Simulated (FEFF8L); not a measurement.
# EXAFS of CeIn₅Rh at the Rh K edge

CeIn₅Rh in the tetragonal space group P4/mmm, with a = 4.696 Å and c = 7.536 Å. The EXAFS of the Rh atoms was computed with FEFF from the structure: scattering paths within 5.7 Å, amplitude factor 1. Left: the oscillations, weighted by k². Right: the size of their Fourier transform over k from 3 to 14.5 1/Å. Ticks at the foot mark the neighbours' distances.

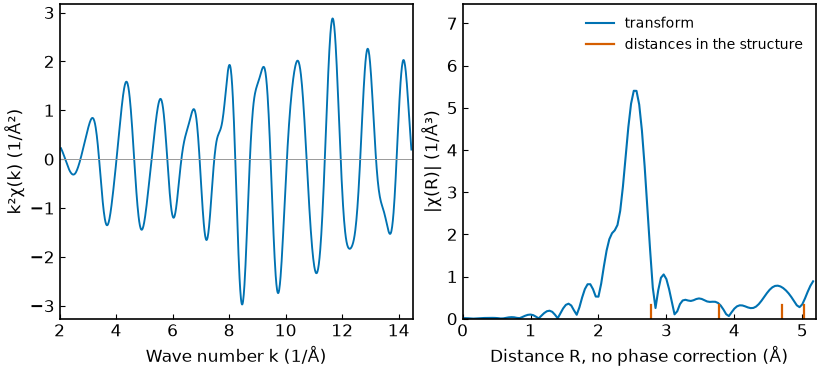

The nearest neighbours are eight In at 2.77 Å, two Ce at 3.77 Å, four Rh at 4.70 Å and eight In at 5.02 Å. The transform's peaks needn't stand at these distances: no phase correction is made, shells interfere, scattering over several neighbours adds peaks of its own, and a heavy neighbour alone can give two peaks. The highest peak lies at 2.54 Å. The damping is that of 10 K in a Debye model with an assumed Debye temperature of 190 K. One Debye temperature serves for all pairs, so stiff bonds are damped too much and soft ones too little. The cell comes from a calculation, not from diffraction.

Measured cost of this study's runs, whether or not they are used above (FEFF8L, CeIn5Rh, core hole full), all on 1 thread of Arm Neoverse N1, shared host:

| run | wall time |
| --- | --- |
| EXAFS paths | 11 s |
| EXAFS from stored paths | 0.12 s |

Each time is that of one step. Some steps read the files of earlier runs, which need not all be listed here.
